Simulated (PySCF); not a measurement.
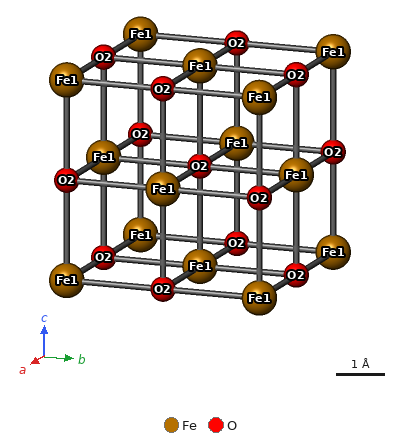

Fig. 1: The input geometry (ball-and-stick view of the cell 4 times as large as that of the calculation, set on its symmetry axes, seen slightly off an axis; atoms are numbered from 1 in the order of the input). An atom can appear more than once, as a periodic image. Near neighbours in the periodic cell (some may lie outside the picture): Fe has 6 O at 2.16 Å; O has 6 Fe at 2.16 Å.

**Charges calculation, with input and output: FeO**

- system: FeO (Fm-3m, 2 atoms in the cell)
- method: Kohn-Sham DFT of a periodic cell in Gaussian orbitals, PBE, DZVP-MOLOPT-SR/GTH-PBE, no spin polarisation (PySCF 2.14.0)

The structure derives from an entry of the Crystallography Open Database. It belongs to a series of runs on one base structure; here: spin order = nm.

### Input file
```python
import json
import numpy as np
from pyscf.pbc import gto, scf, dft, df

cell = gto.Cell()
cell.a = '''
  0.0000000000    2.1554001600    2.1554001600
  2.1554001600    0.0000000000    2.1554001600
  2.1554001600    2.1554001600    0.0000000000'''
cell.atom = '''
Fe   0.0000000000    0.0000000000    0.0000000000
O    2.1554001600    2.1554001600    2.1554001600'''
cell.unit = 'A'
cell.basis = {'Fe': 'DZVP-MOLOPT-SR-GTH-q16', 'O': 'DZVP-MOLOPT-SR-GTH-q6'}
cell.pseudo = {'Fe': 'GTH-PBE-q16', 'O': 'GTH-PBE-q6'}
cell.ke_cutoff = 311  # hartree
cell.exp_to_discard = 0.02
cell.precision = 1e-08
cell.space_group_symmetry = True
cell.symmorphic = False
cell.max_memory = 5040  # MB
cell.verbose = 4
cell.build()

res = {}
kpts = cell.make_kpts([2, 2, 2], space_group_symmetry=True, time_reversal_symmetry=True)
cell.space_group_symmetry = False  # the mesh holds the operations; no search on the supercells of the integral code
mf = dft.KRKS(cell, kpts, xc='pbe')
mf = mf.multigrid_numint()
mf = mf.smearing(sigma=0.00183747, method='fermi')  # hartree
mf.conv_tol = 1e-07
mf.max_cycle = 60
mf.damp = 0.85
mf.diis_start_cycle = 12

mf.kernel()
res.update(converged=bool(mf.converged), e_tot=mf.e_tot, nelec=cell.nelectron, nao=cell.nao, mesh=list(map(int, cell.mesh)), a=cell.lattice_vectors().tolist(), coords=cell.atom_coords().tolist(),
           mo_energy=[np.real(x).tolist() for x in mf.mo_energy], mo_occ=[np.real(x).tolist() for x in mf.mo_occ])
res.update(e_free=mf.e_free, e_zero=mf.e_zero)
res.update(kpts=kpts.kpts_scaled_ibz.tolist(), weights=kpts.weights_ibz.tolist())
res['parts'] = {k: float(np.real(v)) for k, v in mf.scf_summary.items() if np.isscalar(v)}
json.dump(res, open('results.json', 'w'))
if not mf.converged:
    raise SystemExit('SCF not converged')

print('levels (eV)')
for i, kp in enumerate(res['kpts'][:40]):
    print('k %7.4f %7.4f %7.4f  ' % tuple(kp), ' '.join('%.3f' % (x * 27.211386) for x in res['mo_energy'][i][:16]))

mf = mf.to_khf()  # unfold to the whole mesh
kpts = mf.kpts
# Mulliken populations
dm, s = np.asarray(mf.make_rdm1()), np.asarray(mf.get_ovlp())
sites = cell.aoslice_by_atom()[:, 2:]
tot = np.einsum('kij,kji->i', dm, s).real / len(kpts)
res['mulliken'] = [cell.atom_charge(i) - tot[a0:a1].sum() for i, (a0, a1) in enumerate(sites)]
print('Mulliken charges', np.round(res['mulliken'], 5))
res['meta_lowdin'] = mf.mulliken_meta()[1].tolist()
res['done'] = True
json.dump(res, open('results.json', 'w'))
```

Command:
```bash
OMP_NUM_THREADS=4 python -u run.py > log
```

### Log
```
Discarded 0 diffused primitive functions, 0 contracted functions

PySCF version 2.14.0

[INPUT] verbose = 4
[INPUT] num. atoms = 2
[INPUT] num. electrons = 22
[INPUT] charge = 0
[INPUT] spin (= nelec alpha-beta = 2S) = 0
[INPUT] symmetry False subgroup None
[INPUT] Mole.unit = A
[INPUT] Symbol           X                Y                Z      unit          X                Y                Z       unit  Magmom
[INPUT]  1 Fe     0.000000000000   0.000000000000   0.000000000000 AA    0.000000000000   0.000000000000   0.000000000000 Bohr   0.0
[INPUT]  2 O      2.155400160000   2.155400160000   2.155400160000 AA    4.073115991244   4.073115991244   4.073115991244 Bohr   0.0

nuclear repulsion = -95.0137709593717
number of shells = 7
number of NR pGTOs = 141
number of NR cGTOs = 39
basis = {'Fe': 'DZVP-MOLOPT-SR-GTH-q16', 'O': 'DZVP-MOLOPT-SR-GTH-q6'}
ecp = {}
lattice vectors  a1 [0.000000000, 4.073115991, 4.073115991]
                 a2 [4.073115991, 0.000000000, 4.073115991]
                 a3 [4.073115991, 4.073115991, 0.000000000]
dimension = 3
low_dim_ft_type = None
Cell volume = 135.148
exp_to_discard = 0.02
rcut = 26.065511628493145 (nimgs = [6 6 6])
precision = 1e-08
pseudo = {'Fe': 'GTH-PBE-q16', 'O': 'GTH-PBE-q6'}
ke_cutoff = 311
    = [47 47 47] mesh (103823 PWs)
[Cell] Point group symbol:  m-3m
time reversal: False
k-points in IBZ                         weights
  0:  0.000000,  0.000000,  0.000000    1/8
  1:  0.500000,  0.500000,  0.000000    3/8
  2:  0.500000,  0.500000,  0.500000    4/8

******** <class 'pyscf.pbc.scf.smearing.SmearingKsymAdaptedKRKS'> ********
method = SmearingKsymAdaptedKRKS
initial guess = minao
damping factor = 0.85
level_shift factor = 0
DIIS = <class 'pyscf.scf.diis.CDIIS'>
diis_start_cycle = 12
diis_space = 8
diis_damp = 0
SCF conv_tol = 1e-07
SCF conv_tol_grad = None
SCF max_cycles = 60
direct_scf = True
direct_scf_tol = 1e-13

******** PBC SCF flags ********
N kpts (BZ) = 8
N kpts (IBZ) = 3
Exchange divergence treatment (exxdiv) = ewald
    madelung (= occupied orbital energy shift) = 0.2814099870940466
    Total energy shift due to Ewald probe charge = -1/2 * Nelec*madelung = -3.09550985803
DF object = <pyscf.pbc.df.fft.FFTDF object>
XC functionals = pbe
small_rho_cutoff = 0
Uniform grid, mesh = [47 47 47]
Set gradient conv threshold to 0.000316228
nelec by numeric integration = 22.00510608661641
init E= -138.938359179272
    sigma = 0.00183747  Optimized mu = 0.877214108014  entropy = 0.753558180225
nelec by numeric integration = 22.000000000000213
    Total E(T) = -133.016132447765  Free energy = -133.017517088315  E0 = -133.01682476804
cycle= 1 E= -133.016132447765  delta_E= 5.92  |g|= 8.03  |ddm|= 11.1
    sigma = 0.00183747  Optimized mu = 0.634723183027  entropy = 0.546294933704
nelec by numeric integration = 22.000000000000327
    Total E(T) = -139.164457857516  Free energy = -139.165461658068  E0 = -139.164959757792
cycle= 2 E= -139.164457857516  delta_E= -6.15  |g|= 1.85  |ddm|= 10.1
    sigma = 0.00183747  Optimized mu = 0.558562709674  entropy = 1.42981508507
nelec by numeric integration = 22.000000000000174
    Total E(T) = -139.494847844306  Free energy = -139.49747508663  E0 = -139.496161465468
cycle= 3 E= -139.494847844306  delta_E= -0.33  |g|= 0.516  |ddm|= 2.76
    sigma = 0.00183747  Optimized mu = 0.532678950626  entropy = 1.81046480156
nelec by numeric integration = 21.999999999999996
    Total E(T) = -139.526552437278  Free energy = -139.529879112036  E0 = -139.528215774657
cycle= 4 E= -139.526552437278  delta_E= -0.0317  |g|= 0.19  |ddm|= 2.16
    sigma = 0.00183747  Optimized mu = 0.527189661788  entropy = 1.78423681188
nelec by numeric integration = 22.000000000000032
    Total E(T) = -139.52988535094  Free energy = -139.533163832554  E0 = -139.531524591747
cycle= 5 E= -139.52988535094  delta_E= -0.00333  |g|= 0.118  |ddm|= 0.144
    sigma = 0.00183747  Optimized mu = 0.522487612818  entropy = 1.79531956859
nelec by numeric integration = 22.000000000000025
    Total E(T) = -139.531103310583  Free energy = -139.534402156431  E0 = -139.532752733507
cycle= 6 E= -139.531103310583  delta_E= -0.00122  |g|= 0.0771  |ddm|= 0.0679
    sigma = 0.00183747  Optimized mu = 0.51923997746  entropy = 1.80530289325
nelec by numeric integration = 22.000000000000025
    Total E(T) = -139.531604796747  Free energy = -139.534921986655  E0 = -139.533263391701
cycle= 7 E= -139.531604796747  delta_E= -0.000501  |g|= 0.0509  |ddm|= 0.0454
    sigma = 0.00183747  Optimized mu = 0.51704029095  entropy = 1.81202273836
nelec by numeric integration = 22.0
    Total E(T) = -139.53181307989  Free energy = -139.535142617311  E0 = -139.5334778486
cycle= 8 E= -139.53181307989  delta_E= -0.000208  |g|= 0.0341  |ddm|= 0.0304
    sigma = 0.00183747  Optimized mu = 0.515542632583  entropy = 1.81637223815
nelec by numeric integration = 22.000000000000018
    Total E(T) = -139.531899913387  Free energy = -139.535237442883  E0 = -139.533568678135
cycle= 9 E= -139.531899913387  delta_E= -8.68e-05  |g|= 0.0233  |ddm|= 0.0205
    sigma = 0.00183747  Optimized mu = 0.514512106296  entropy = 1.81916267248
nelec by numeric integration = 22.000000000000014
    Total E(T) = -139.531936321004  Free energy = -139.53527897784  E0 = -139.533607649422
cycle= 10 E= -139.531936321004  delta_E= -3.64e-05  |g|= 0.0163  |ddm|= 0.0141
    sigma = 0.00183747  Optimized mu = 0.513793680115  entropy = 1.82094417707
nelec by numeric integration = 22.000000000000014
    Total E(T) = -139.531951764099  Free energy = -139.535297694397  E0 = -139.533624729248
cycle= 11 E= -139.531951764099  delta_E= -1.54e-05  |g|= 0.0118  |ddm|= 0.00993
    sigma = 0.00183747  Optimized mu = 0.510403735319  entropy = 1.82835925535
nelec by numeric integration = 22.000000000000004
    Total E(T) = -139.531936774538  Free energy = -139.535296329819  E0 = -139.533616552178
cycle= 12 E= -139.531936774538  delta_E= 1.5e-05  |g|= 0.0113  |ddm|= 0.048
    sigma = 0.00183747  Optimized mu = 0.513347302977  entropy = 1.81800118855
nelec by numeric integration = 22.000000000000004
    Total E(T) = -139.531938511271  Free energy = -139.535279033915  E0 = -139.533608772593
cycle= 13 E= -139.531938511271  delta_E= -1.74e-06  |g|= 0.0154  |ddm|= 0.0442
    sigma = 0.00183747  Optimized mu = 0.511707608815  entropy = 1.82302168197
nelec by numeric integration = 21.999999999999996
    Total E(T) = -139.531966918487  Free energy = -139.535316666137  E0 = -139.533641792312
cycle= 14 E= -139.531966918487  delta_E= -2.84e-05  |g|= 0.00069  |ddm|= 0.0251
    sigma = 0.00183747  Optimized mu = 0.511687514898  entropy = 1.82359115172
nelec by numeric integration = 22.000000000000014
    Total E(T) = -139.531965925743  Free energy = -139.535316719776  E0 = -139.533641322759
cycle= 15 E= -139.531965925743  delta_E= 9.93e-07  |g|= 0.00013  |ddm|= 0.00139
    sigma = 0.00183747  Optimized mu = 0.511677655443  entropy = 1.82375105442
nelec by numeric integration = 22.000000000000004
    Total E(T) = -139.531965634071  Free energy = -139.535316721921  E0 = -139.533641177996
cycle= 16 E= -139.531965634071  delta_E= 2.92e-07  |g|= 1.63e-06  |ddm|= 0.000397
    sigma = 0.00183747  Optimized mu = 0.511677598703  entropy = 1.82374407529
nelec by numeric integration = 21.999999999999996
    Total E(T) = -139.531965646893  Free energy = -139.535316721919  E0 = -139.533641184406
cycle= 17 E= -139.531965646893  delta_E= -1.28e-08  |g|= 1.33e-06  |ddm|= 4.85e-05
    sigma = 0.00183747  Optimized mu = 0.511677380618  entropy = 1.82374604083
```

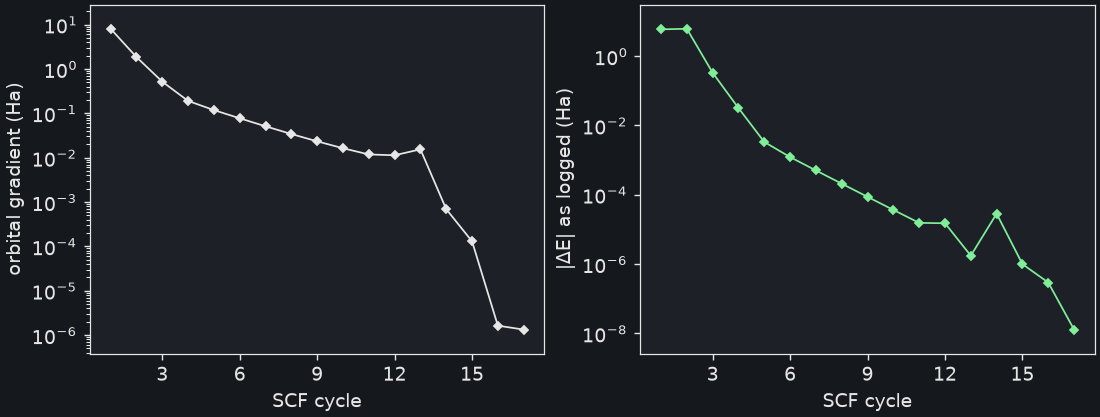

Fig. 2: Convergence of the self-consistent field: orbital gradient and size of the energy change against the SCF cycle. The residual falls almost steadily, with no more than small rises.

```
nelec by numeric integration = 22.00000000000001
    Total E(T) = -139.531965643282  Free energy = -139.53531672192  E0 = -139.533641182601
Extra cycle  E= -139.531965643282  delta_E= 3.61e-09  |g|= 3.99e-06  |ddm|= 4.06e-05
converged SCF energy = -139.531965643282
levels (eV)
k  0.0000  0.0000  0.0000   -74.817 -38.547 -38.547 -38.547 -6.483 10.359 10.359 10.359 12.630 12.630 12.630 13.161 13.161 14.854 34.369 34.369
k  0.5000  0.5000  0.0000   -74.810 -38.603 -38.570 -38.570 -5.380 7.002 9.270 9.270 11.444 13.641 13.957 13.957 14.053 20.445 23.978 26.964
k  0.5000  0.5000  0.5000   -74.812 -38.609 -38.555 -38.555 -5.353 5.870 8.407 8.407 13.631 13.631 13.882 15.751 15.751 19.573 23.292 28.891
Mulliken charges [ 0.65256 -0.65256]
 ** Mulliken pop on meta-lowdin orthogonal AOs **
 ** Mulliken pop  **
pop of  0 Fe 3s           1.99057
pop of  0 Fe 4s           0.35795
pop of  0 Fe 5s           0.00021
pop of  0 Fe 3px          1.99991
pop of  0 Fe 3py          1.99991
pop of  0 Fe 3pz          1.99991
pop of  0 Fe 4px          0.01338
pop of  0 Fe 4py          0.01338
pop of  0 Fe 4pz          0.01338
pop of  0 Fe 3dxy         1.56985
pop of  0 Fe 3dyz         1.56985
pop of  0 Fe 3dz^2        1.01686
pop of  0 Fe 3dxz         1.56985
pop of  0 Fe 3dx2-y2      1.01686
pop of  0 Fe 4dxy         0.00185
pop of  0 Fe 4dyz         0.00185
pop of  0 Fe 4dz^2        0.00086
pop of  0 Fe 4dxz         0.00185
pop of  0 Fe 4dx2-y2      0.00086
pop of  0 Fe 4f-3         0.00157
pop of  0 Fe 4f-2         0.00090
pop of  0 Fe 4f-1         0.00110
pop of  0 Fe 4f+0         0.00229
pop of  0 Fe 4f+1         0.00110
pop of  0 Fe 4f+2         0.00038
pop of  0 Fe 4f+3         0.00157
pop of  1 O 2s            1.81975
pop of  1 O 3s            0.00132
pop of  1 O 2px           1.66830
pop of  1 O 2py           1.66830
pop of  1 O 2pz           1.66830
pop of  1 O 3px           0.00777
pop of  1 O 3py           0.00777
pop of  1 O 3pz           0.00777
pop of  1 O 3dxy          0.00076
pop of  1 O 3dyz          0.00076
pop of  1 O 3dz^2         0.00021
pop of  1 O 3dxz          0.00076
pop of  1 O 3dx2-y2       0.00021
 ** Mulliken atomic charges  **
charge of    0Fe =      0.85195
charge of    1O =     -0.85195
```

### Key numbers

```csv
quantity,value
outcome,converged
space group (tolerance 0.01 Å),Fm-3m (225)
electrons treated,22
free energy,−3796.9494 eV
total energy,−3796.8582 eV
Fermi energy,13.923 eV
gap on the k-point mesh,none (metallic)
hardware,"4 threads of Arm Neoverse V1, 24 GiB of memory available, shared host"
wall time,12 min (CPU time 50 min)
peak memory,0.62 GiB
```

### Remarks

Points of doubt noted for this run: coarse mesh. The run has no spin polarisation, so a magnetic state may lie lower. The k-point mesh is coarse for a cell of this size, so the results may not be converged.
